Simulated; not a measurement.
# In on the Al site in AlP: how the atoms around it move

In on the Al site in AlP, a crystal with space group F4̄3m: neutral, in a supercell of 54 atoms. The atoms were relaxed with r²SCAN.

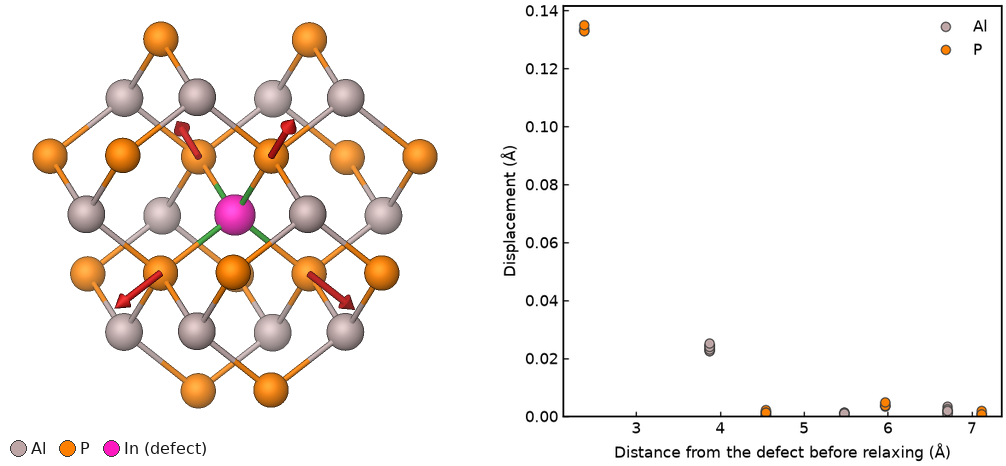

Left: the surroundings of the defect before relaxing, with arrows 11 times as long as the displacements. Right: how far each other atom moves.

The nearest neighbours of the In atom are four P. Their distance from it grows from 2.37 to 2.51 Å on average. The largest displacement of another atom is 0.13 Å; beyond 5.8 Å, half the shortest distance between a defect and its periodic image, no atom moves by more than 0.01 Å.

Cost of the run (relaxation of atoms, r2SCAN, Al26InP27, 54 atoms, k-mesh 2×2×2, cutoff 500 eV): 1.7 min of wall time on 4 threads of Intel Xeon Platinum 8488C (Sapphire Rapids), shared host.
